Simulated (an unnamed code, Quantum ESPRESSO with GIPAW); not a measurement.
# P₂O₅: the ¹⁷O central transition at 9.4 and 14.1 T

P₂O₅ (space group Pnma, No. 62). The magnetic shielding tensors come from a GIPAW calculation (PBEsol, Quantum ESPRESSO), after the atoms had been relaxed in the given cell. The field gradients at the nuclei come from a PBEsol calculation by the unnamed code on the same atoms. ¹⁷O has spin 5/2. Drawn is its central transition under fast spinning, to second order in the quadrupolar coupling, with 5.7 ppm of broadening; dotted lines mark the isotropic shifts.

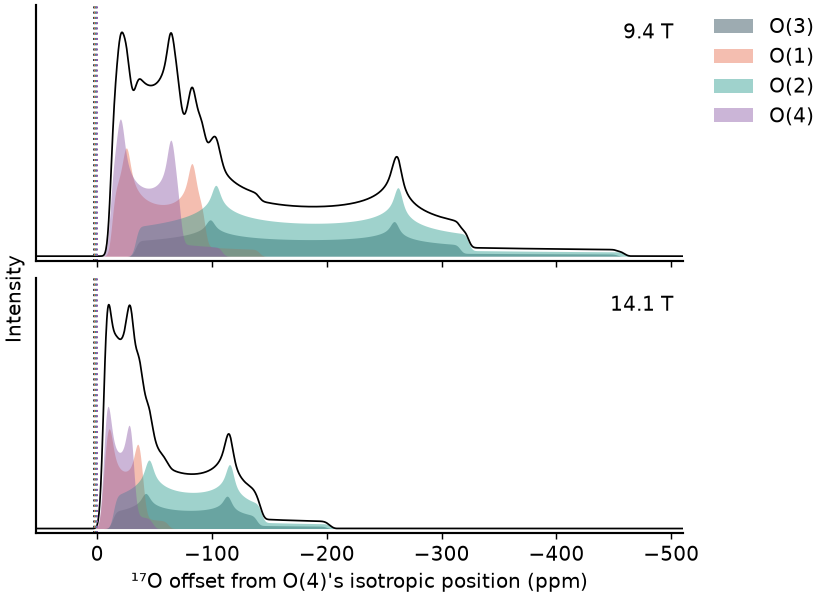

| site | neighbours | atoms in the computed cell | offset (ppm) | C_Q (MHz) | η |
| --- | --- | --- | --- | --- | --- |
| O(3) | the bridge P–O–P (angle 142°) | 4 | 2.7 | 9.41 | 0.25 |
| O(1) | one P at 1.47 Å | 4 | 1.7 | 5.29 | 0.16 |
| O(2) | the bridge P–O–P (angle 139°) | 8 | 1.5 | 9.46 | 0.27 |
| O(4) | one P at 1.45 Å | 4 | 0.0 | 4.61 | 0.15 |

The steps and horns of the line aren't separate sites; they belong to crystallites turned differently against the field. The second-order effect pulls the line to the right of its isotropic position, the centre of gravity of O(2) by 186.6 ppm at 9.4 T and by 82.9 ppm at 14.1 T. In ppm it falls with the square of the field, so the line also narrows by the same factor, 2.2. O(2) has the larger coupling and therefore the broader line of the set. NMR of P₂O₅ has been measured on another structure (R3c).

Measured cost of this study's runs, whether or not they are used above (PBEsol, P2O5, 28 atoms, k-mesh 2×4×3), on shared hosts:

| program | run | cutoff | hardware | wall time |
| --- | --- | --- | --- | --- |
| unnamed code | SCF and fields at the nuclei | 420 eV | 4 threads of Arm Neoverse V2 | 7.2 s |

Each time is that of one step. Some steps read the files of earlier runs, which need not all be listed here.

[This study's Quantum ESPRESSO runs used a patched development version (8.0dev).]
